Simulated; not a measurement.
# Which axis? Three views of Sn

Sn (space group I4/mmm, No. 139), a = 3.490 Å and c = 4.222 Å. This is the relaxed structure, by LDA.

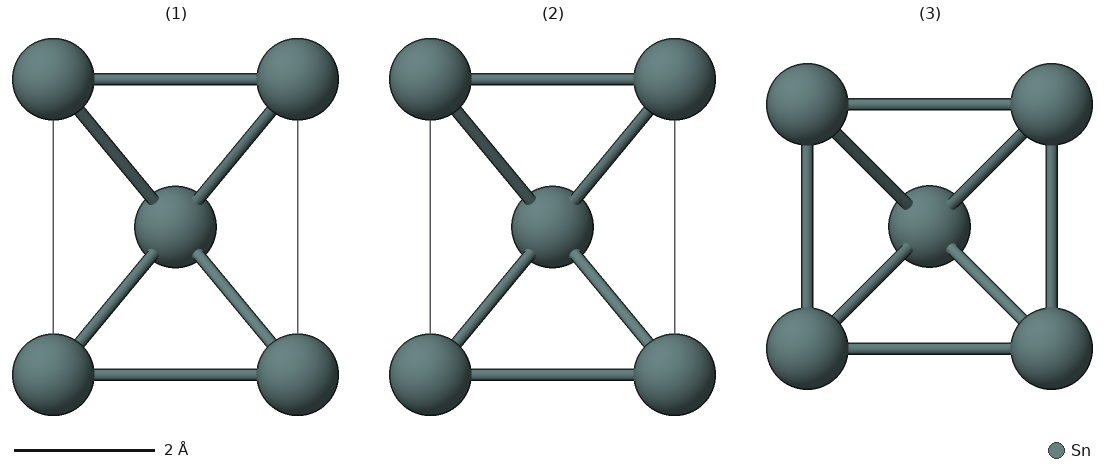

## Questions

1. Which panel looks down c?

## Answers

1. Panel (3). Down c the outline of a tetragonal cell is a square, 3.49 Å on a side. The other two show rectangles of 3.49 by 4.22 Å.

Atoms that lie behind one another merge in such a view: the 9 balls drawn show at 5 places down a, 5 places down b and 5 places down c.

Sn normally takes another structure (I4₁/amd).

The underlying crystal structure is not the ambient form of Sn, or its cell was measured under non-ambient conditions.

Run time: 15 s on 4 threads of Arm Neoverse V2, shared host (cell relaxation, LDA, Sn, 1 atom, k-mesh 16×16×16, cutoff 420 eV).
